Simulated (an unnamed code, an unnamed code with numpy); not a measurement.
# CuRhO2: photoexcited carriers and the lattice, part 2 of 2

Aim: how do the phonons, stress and gap of CuRhO2 respond when electrons are lifted over the gap? The cell was relaxed beforehand at this level; its volume lies 4.6 % under that of the starting entry.

unnamed code; DFT LDA, scalar-relativistic, plane waves, PAW.

So far, gap on the ground-state mesh (eV): step 2 (tighter thresholds) 0.755; step 3 (self-consistent run, excited electrons 0 e/cell) 0.743. The relaxed cell has a = 3.044, c = 16.719 Å (conventional setting).

The database entry behind the starting cell differs from later determinations by our own check (c about 0.4 % long), so it need not match the best structure at ambient conditions.

### Step 4. Phonons, excited electrons 0 e/cell

The force constants come from forces on displaced atoms.

input.yaml reads:

```yaml
crystal:
  lattice:
    - [1.5217873074, 0.8786043116, 5.5728896821]
    - [-1.5217873074, 0.8786043116, 5.5728896821]
    - [0.0, -1.7572086232, 5.5728896821]
  atoms:
    - { symbol: Cu, position: [1.0, 0.0, 0.0] }
    - { symbol: Rh, position: [0.5, 0.5, 0.5] }
    - { symbol: O, position: [0.1075155636, 0.1075155636, 0.1075155636] }
    - { symbol: O, position: [0.8924844364, 0.8924844364, 0.8924844364] }
kpoints:
  mp_grid: { grid: [15, 15, 15] }
hamiltonian:
  xc: lda
scf:
  occupations: { method: fermi_dirac, width: 0.05 }
  n_extra_bands: 10
output:
  eigenvalues: true
phonons:
  method: fd
  supercell: [1, 1, 1]
```

Started as:

```sh
dft run input.yaml --threads 4 --pin off --max-ram 8192MiB --backend cpu --events-out ev --progress --plain --runs-dir out
```

Numbers of over 12 decimals in the logs are rounded to 6 here.

Log:

```text
[...]
Crystal: 4 atoms, lattice volume = 44.707 Å³
Basis set: ecut = 420 eV, 865 PW (Γ)
Bands: 34, of which v1, the nominal top of the filled ones, is band 24 counted from 1 (23 counted from 0)
Symmetry: 12 space group operations
k-points: 344 of 3375
[...]
SCF iter   1: F=—  HF=-13942.507644 eV  |F-HF|=—  |Δ(HF+E_count)|=         —  Δρ=1.96e-2  dr2=1.33e-1  ethr=1.77e-3  ⟨swp⟩=6.0  Hψ=50157  notcnv=0  defer=23
[...]
SCF iter  10: F=-13942.469237 eV  HF=-13942.469237 eV  |F-HF|=1.82e-12  |Δ(HF+E_count)|=  1.27e-11  Δρ=1.40e-7  dr2=4.55e-12  ethr=1.00e-12  ⟨swp⟩=8.3  Hψ=50855  notcnv=0
SCF 1 converged in 10 iterations: F = -13942.469237 eV  dr2 = 4.55e-12
[...]
Symmetry: 2 space group operations
k-points: 904 of 3375 (time reversal used)
[...]
SCF iter   9: F=-13942.469198 eV  HF=-13942.469198 eV  |F-HF|=1.82e-12  |Δ(HF+E_count)|=  3.64e-12  Δρ=1.24e-7  dr2=4.07e-12  ethr=1.00e-12  ⟨swp⟩=4.0  Hψ=121909  notcnv=0
SCF 2 converged in 9 iterations: F = -13942.469198 eV  dr2 = 4.07e-12
[...]
SCF iter  10: F=-13942.469149 eV  HF=-13942.469149 eV  |F-HF|=3.64e-12  |Δ(HF+E_count)|=  7.28e-12  Δρ=5.99e-8  dr2=5.41e-13  ethr=1.00e-12  ⟨swp⟩=5.0  Hψ=115591  notcnv=0
SCF 3 converged in 10 iterations: F = -13942.469149 eV  dr2 = 5.41e-13
[...]
SCF iter   9: F=-13942.469176 eV  HF=-13942.469176 eV  |F-HF|=5.46e-12  |Δ(HF+E_count)|=  1.46e-11  Δρ=1.84e-7  dr2=4.24e-12  ethr=1.00e-12  ⟨swp⟩=4.8  Hψ=127079  notcnv=0
SCF 4 converged in 9 iterations: F = -13942.469176 eV  dr2 = 4.24e-12
[...]
SCF iter   5: F=-13942.469177 eV  HF=-13942.469177 eV  |F-HF|=7.28e-12  |Δ(HF+E_count)|=  5.46e-12  Δρ=2.15e-7  dr2=4.92e-12  ethr=1.00e-12  ⟨swp⟩=4.0  Hψ=121201  notcnv=0
SCF 5 converged in 5 iterations: F = -13942.469177 eV  dr2 = 4.92e-12
SCF converged after 10 iterations
Free energy (F): -13942.469237 eV
[...]
Internal energy: -13942.469221 eV  (E = F + TS)
E sigma→0 (E₀):  -13942.469229 eV
Entropy (-TS):   -0.000016 eV (-0.004 meV/atom)
Fermi energy:    13.487051 eV
[...]
--- Forces (eV/Å), atoms counted from 1 ---
  atom   1  Cu    -0.00000000     0.00000000    -0.00000000
  atom   2  Rh    -0.00000000     0.00000000     0.00000000
  atom   3  O      0.00000000    -0.00000000    -0.00041129
  atom   4  O     -0.00000000     0.00000000     0.00041129
  max |Σ_I F_I| component: 9.25e-18 eV/Å
--- Band table (eV; the first three rows and the last of 344) ---
  k-point 0: bands = [... 20 lower, 10.9539, 11.3719, 11.3719, 12.3170, 15.3578, 16.0576, 16.0576, 19.5201, ... 6 higher]
  k-point 1: bands = [... 20 lower, 10.9688, 11.4478, 11.5172, 12.3302, 15.4223, 15.9122, 16.0165, 19.7384, ... 6 higher]
  k-point 2: bands = [... 20 lower, 11.0237, 11.6100, 11.8550, 12.3738, 15.4579, 15.7060, 15.9059, 20.2709, ... 6 higher]
  k-point 343: bands = [... 20 lower, 11.2108, 11.8585, 11.9206, 12.8439, 15.4778, 15.6953, 16.6129, 18.2303, ... 6 higher]
--- Phonons: 4 displaced members + reference (amplitude 0.0025 Å, Σ member SCF iterations 33) ---
  symmetry images taken by strict's conditions (phonons.symmetry_images: auto; settled by no image being taken that strict refuses)
  ASR residual: 8.809e-4 → 0.000e0 eV/Å²; symmetrization residual: 3.663e-4 eV/Å²
  largest component of a force at the reference: 4.1e-4 eV/Å
  ASR residual per site (eV/Å²): 4.14e-4 8.81e-4 3.96e-4 3.96e-4
  Γ frequencies (cm⁻¹): 0.00 0.00 0.00 143.45 143.45 329.58 500.19 500.19 604.71 604.71 675.13 716.48
  density of states and harmonic sums: on the 24×24×24 q-mesh, interpolated from the force constants of a 1×1×1 supercell (no non-analytic term)
  largest difference from the sums on the solved wave vectors: F 3.85e-1 eV, S 6.44e-4 and C_V 2.58e-4 eV/K
  zero-point energy: 0.289194 eV/cell   skipped modes (ω ≤ 0): 3   left out of the sums: 1.81e-5 of the cell's modes: C_V's classical limit lies that fraction below 3 k_B per atom; for a crystal, a wire or a layer, F and S can be off by more, and a phonons.interpolated_qmesh denser along its periods is the remedy for the sampling
```

The job ended after 2.2 min (4 threads of Arm Neoverse V1, shared host; peak memory 1.5 GiB; 8.7 min of CPU time).

This step gave:

| Item | Value |
| --- | --- |
| point group | -3m |

### Step 5. Self-consistent run, excited carriers

input.yaml: that of step 4 with these lines changed.

```diff
@@ -15,8 +15,8 @@
 scf:
-  occupations: { method: fermi_dirac, width: 0.05 }
+  occupations: { method: fermi_dirac, width: 0.05, conduction_electrons: 0.08 }
   n_extra_bands: 10
 output:
+  forces: true
+  stress: true
   eigenvalues: true
-phonons:
-  method: fd
-  supercell: [1, 1, 1]
+  populations: true
```

Log:

```text
[...]
Crystal: 4 atoms, lattice volume = 44.707 Å³
Basis set: ecut = 420 eV, 865 PW (Γ), FFT grids on a1−a3, a2−a3, a3
Bands: 35, of which v1, the nominal top of the filled ones, is band 24 counted from 1 (23 counted from 0)
Symmetry: 12 space group operations
[...]
k-points: 344 of 3375
[...]
k-point 2: bands = [... 20 lower, 10.9920, 11.6134, 11.8565, 12.3819, 15.4529, 15.7009, 15.9149, 20.2709, ... 7 higher]
  k-point 343: bands = [... 20 lower, 11.2110, 11.8362, 11.8996, 12.8543, 15.4833, 15.7061, 16.5971, 18.2306, ... 7 higher]
--- Löwdin populations: 4 sites ---
  site symbol       q [e]
     0     Cu     18.4286
     1     Rh     16.0338
     2      O      6.6817
     3      O      6.6817
  spilling = 0.003629 (of n_electrons = 48.000000)
[key lines of the parts left out:]
SCF converged after 12 iterations
Free energy (F): -13942.401558 eV
Fermi energy:    13.531608 (holes 13.016844, electrons 14.046371) eV
P = ⅓ Tr σ = 0.6088 GPa (6.088 kbar)
```

Elapsed: 10 s, on 4 threads; peak memory 0.64 GiB; 39 s of CPU time.

### Step 6. Phonons, excited electrons 0.08 e/cell

input.yaml: that of step 5 with these lines changed.

```diff
@@ -18,5 +18,5 @@
 output:
-  forces: true
-  stress: true
   eigenvalues: true
-  populations: true
+phonons:
+  method: fd
+  supercell: [1, 1, 1]
```

Log:

```text
[...]
Crystal: 4 atoms, lattice volume = 44.707 Å³
Basis set: ecut = 420 eV, 865 PW (Γ)
Bands: 35, of which v1, the nominal top of the filled ones, is band 24 counted from 1 (23 counted from 0)
Symmetry: 12 space group operations
k-points: 344 of 3375
[...]
SCF iter   1: F=—  HF=-13944.550005 eV  |F-HF|=—  |Δ(HF+E_count)|=         —  Δρ=1.55e-1  dr2=1.55e1  ethr=3.10e-3  ⟨swp⟩=5.5  Hψ=48172  notcnv=0  defer=18
[...]
k-point 2: bands = [... 20 lower, 10.9921, 11.6134, 11.8565, 12.3819, 15.4529, 15.7009, 15.9148, 20.2709, ... 7 higher]
  k-point 343: bands = [... 20 lower, 11.2110, 11.8362, 11.8996, 12.8543, 15.4833, 15.7061, 16.5971, 18.2306, ... 7 higher]
[...]
ASR residual: 5.234e-4 → 0.000e0 eV/Å²; symmetrization residual: 1.825e-4 eV/Å²
  largest component of a force at the reference: 2.5e-2 eV/Å
  ASR residual per site (eV/Å²): 5.23e-4 5.20e-4 1.43e-4 1.43e-4
[...]
[key lines of the parts left out:]
SCF converged after 15 iterations
Free energy (F): -13942.401559 eV
Fermi energy:    13.531587 (holes 13.016830, electrons 14.046344) eV
```

Wall time 2.3 min (4 threads); peak memory 1.6 GiB; 9.1 min of CPU time.

### Step 7. Self-consistent run, excited carriers

input.yaml, the sections that differ from step 6:

```yaml
scf:
  occupations: { method: fermi_dirac, width: 0.05, conduction_electrons: 0.24 }
  n_extra_bands: 10
output:
  forces: true
  stress: true
  eigenvalues: true
  populations: true
# crystal, kpoints, hamiltonian: as in step 6
# phonons: removed
```

Log:

```text
[...]
Crystal: 4 atoms, lattice volume = 44.707 Å³
Basis set: ecut = 420 eV, 865 PW (Γ), FFT grids on a1−a3, a2−a3, a3
Bands: 35, of which v1, the nominal top of the filled ones, is band 24 counted from 1 (23 counted from 0)
Symmetry: 12 space group operations
[...]
k-points: 344 of 3375
[...]
k-point 2: bands = [... 20 lower, 10.9586, 11.6046, 11.8465, 12.3740, 15.4426, 15.6931, 15.9198, 20.2680, ... 7 higher]
  k-point 343: bands = [... 20 lower, 11.1972, 11.8095, 11.8743, 12.8471, 15.4848, 15.7130, 16.5795, 18.2268, ... 7 higher]
--- Löwdin populations: 4 sites ---
  site symbol       q [e]
     0     Cu     18.4189
     1     Rh     16.0282
     2      O      6.6844
     3      O      6.6844
  spilling = 0.003837 (of n_electrons = 48.000000)
[key lines of the parts left out:]
SCF converged after 12 iterations
Free energy (F): -13942.205085 eV
Fermi energy:    13.583347 (holes 12.888851, electrons 14.277844) eV
P = ⅓ Tr σ = 1.9877 GPa (19.877 kbar)
```

Elapsed: 10 s, on 4 threads; peak memory 0.64 GiB; 39 s of CPU time.

### Step 8. Phonons, excited electrons 0.24 e/cell

input.yaml: that of step 7 with these lines changed.

```diff
@@ -18,5 +18,5 @@
 output:
-  forces: true
-  stress: true
   eigenvalues: true
-  populations: true
+phonons:
+  method: fd
+  supercell: [1, 1, 1]
```

Log:

```text
[...]
Crystal: 4 atoms, lattice volume = 44.707 Å³
Basis set: ecut = 420 eV, 865 PW (Γ)
Bands: 35, of which v1, the nominal top of the filled ones, is band 24 counted from 1 (23 counted from 0)
Symmetry: 12 space group operations
k-points: 344 of 3375
[...]
SCF iter   1: F=—  HF=-13944.535061 eV  |F-HF|=—  |Δ(HF+E_count)|=         —  Δρ=1.57e-1  dr2=1.69e1  ethr=3.10e-3  ⟨swp⟩=5.5  Hψ=48172  notcnv=0  defer=18
[...]
k-point 2: bands = [... 20 lower, 10.9585, 11.6046, 11.8465, 12.3740, 15.4426, 15.6931, 15.9198, 20.2680, ... 7 higher]
  k-point 343: bands = [... 20 lower, 11.1972, 11.8094, 11.8742, 12.8471, 15.4848, 15.7130, 16.5795, 18.2268, ... 7 higher]
[...]
ASR residual: 9.073e-4 → 0.000e0 eV/Å²; symmetrization residual: 6.147e-4 eV/Å²
  largest component of a force at the reference: 4.7e-2 eV/Å
  ASR residual per site (eV/Å²): 9.07e-4 2.33e-4 3.32e-5 3.32e-5
[...]
[key lines of the parts left out:]
SCF converged after 16 iterations
Free energy (F): -13942.205086 eV
Fermi energy:    13.583305 (holes 12.888804, electrons 14.277805) eV
```

Elapsed: 2.3 min, on 4 threads; peak memory 1.6 GiB.

### Step 9. Self-consistent run, excited carriers

input.yaml, the sections that differ from step 8:

```yaml
scf:
  occupations: { method: fermi_dirac, width: 0.05, conduction_electrons: 0.6 }
  n_extra_bands: 10
output:
  forces: true
  stress: true
  eigenvalues: true
  populations: true
# crystal, kpoints, hamiltonian: as in step 8
# phonons: removed
```

Log:

```text
[...]
Crystal: 4 atoms, lattice volume = 44.707 Å³
Basis set: ecut = 420 eV, 865 PW (Γ), FFT grids on a1−a3, a2−a3, a3
Bands: 35, of which v1, the nominal top of the filled ones, is band 24 counted from 1 (23 counted from 0)
Symmetry: 12 space group operations
[...]
k-points: 344 of 3375
[...]
k-point 2: bands = [... 20 lower, 10.9299, 11.5571, 11.8001, 12.3156, 15.4205, 15.6747, 15.9099, 20.2571, ... 7 higher]
  k-point 343: bands = [... 20 lower, 11.1422, 11.7726, 11.8386, 12.7837, 15.4734, 15.7051, 16.5609, 18.2121, ... 7 higher]
--- Löwdin populations: 4 sites ---
  site symbol       q [e]
     0     Cu     18.4041
     1     Rh     16.0064
     2      O      6.6912
     3      O      6.6912
  spilling = 0.004315 (of n_electrons = 48.000000)
[key lines of the parts left out:]
SCF converged after 13 iterations
Free energy (F): -13941.615808 eV
Fermi energy:    13.639937 (holes 12.715035, electrons 14.564838) eV
P = ⅓ Tr σ = 5.5736 GPa (55.736 kbar)
```

It took 10 s on 4 threads; peak memory 0.64 GiB.

Forces of up to 0.12 eV/Å remain, so this geometry is not at rest at this level.

### Step 10. Phonons, excited electrons 0.6 e/cell

input.yaml: that of step 9 with these lines changed.

```diff
@@ -18,5 +18,5 @@
 output:
-  forces: true
-  stress: true
   eigenvalues: true
-  populations: true
+phonons:
+  method: fd
+  supercell: [1, 1, 1]
```

Log:

```text
[...]
Crystal: 4 atoms, lattice volume = 44.707 Å³
Basis set: ecut = 420 eV, 865 PW (Γ)
Bands: 35, of which v1, the nominal top of the filled ones, is band 24 counted from 1 (23 counted from 0)
Symmetry: 12 space group operations
k-points: 344 of 3375
[...]
SCF iter   1: F=—  HF=-13944.412548 eV  |F-HF|=—  |Δ(HF+E_count)|=         —  Δρ=1.62e-1  dr2=2.12e1  ethr=3.10e-3  ⟨swp⟩=5.5  Hψ=48172  notcnv=0  defer=18
[...]
k-point 2: bands = [... 20 lower, 10.9299, 11.5571, 11.8001, 12.3156, 15.4205, 15.6747, 15.9099, 20.2571, ... 7 higher]
  k-point 343: bands = [... 20 lower, 11.1422, 11.7726, 11.8386, 12.7837, 15.4734, 15.7051, 16.5609, 18.2121, ... 7 higher]
[...]
ASR residual: 9.515e-4 → 0.000e0 eV/Å²; symmetrization residual: 4.402e-4 eV/Å²
  largest component of a force at the reference: 1.2e-1 eV/Å
  ASR residual per site (eV/Å²): 9.52e-4 7.53e-4 8.37e-5 8.37e-5
[...]
[key lines of the parts left out:]
SCF converged after 16 iterations
Free energy (F): -13941.615809 eV
Fermi energy:    13.639944 (holes 12.715042, electrons 14.564845) eV
```

It took 2.4 min on 4 threads; peak memory 1.6 GiB.

### Step 11. The series

This step: DFT LDA, scalar-relativistic, plane waves, PAW (unnamed code with numpy post-processing).

At the cell of the ground state; adiabatic phonons, no LO-TO term. Series, by row:

```tsv
x electrons a cell held in the conduction bands (e/cell)	carriers (cm^-3)	pressure change (GPa)	gap between the band sets (eV)	Fermi level - valence top (eV)	largest force component (eV/Å)	highest Γ mode (cm⁻¹)	lowest optical Γ mode (cm⁻¹)	lowest mode off Γ (cm⁻¹)
0	0	0	0.743	-	4.00e-4	716.5	143.4	-
0.08	1.79e21	0.611	0.7581	-	0.0253	712.8	143.2	-
0.24	5.37e21	1.99	0.7768	-	0.0471	702.6	138.3	-
0.6	1.34e22	5.576	0.8036	-	0.1203	677.1	118.8	-
```

Frequency against x electrons a cell held in the conduction bands:

```tsv
x electrons a cell held in the conduction bands (e/cell)	highest Γ mode (cm⁻¹)	lowest optical Γ mode (cm⁻¹)
0.000	716	143
0.080	713	143
0.240	703	138
0.600	677	119
```

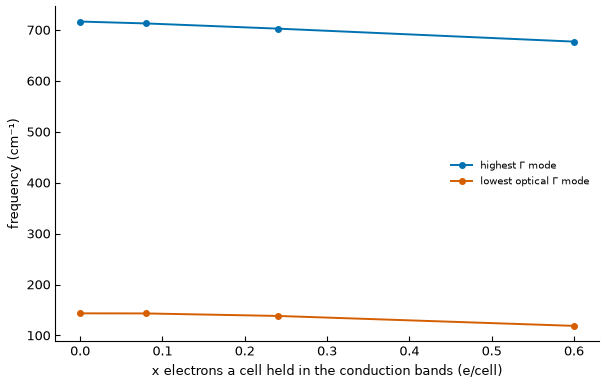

Frequency against x electrons a cell held in the conduction bands.

### Step 12. Summary of results

| Quantity | Value |
| --- | --- |
| x electrons a cell held in the conduction bands (e/cell), first and last | 0 and 0.6 |
| carriers (cm^-3), first and last | 0 and 1.34e22 |
| pressure change (GPa), first and last | 0 and 5.576 |
| gap between the band sets (eV), first and last | 0.743 and 0.8036 |
| largest force component (eV/Å), first and last | 4.00e-4 and 0.1203 |
| highest Γ mode (cm⁻¹), first and last | 716.5 and 677.1 |
| lowest optical Γ mode (cm⁻¹), first and last | 143.4 and 118.8 |

In words: With 0.6 excited electrons a cell the highest zone-centre frequency falls by 5.5 %. The highest zone-centre frequency goes from 716 to 677 cm⁻¹ at the last point. At the last point the carriers raise the mean pressure on the clamped cell by 5.6 GPa. Frequencies are ranked by size, not followed by pattern, so where modes cross a single mode can soften far more than these figures show. In the members of the series only the zone centre was solved for the phonons. The ions stay at their ground-state places. The gap column is the Kohn–Sham value and leaves out the change in screened exchange among the carriers. Electrons and holes keep separate Fermi levels, as after a light pulse and before recombination. Spin–orbit coupling is left out, which can shift and split bands of the heavier elements.

[Launcher and loader lines and one remark on files are left out of these logs.]

[Logs are printed without paths, hosts, clocks, repeated set-up lines and the standing remarks that a program may print on its own settings, such as how far it seeks lower states.]

[Hosts, paths, dates, database ids (printed as entryN), source tags and the programs' standing remarks are cut or masked in the printed files.]
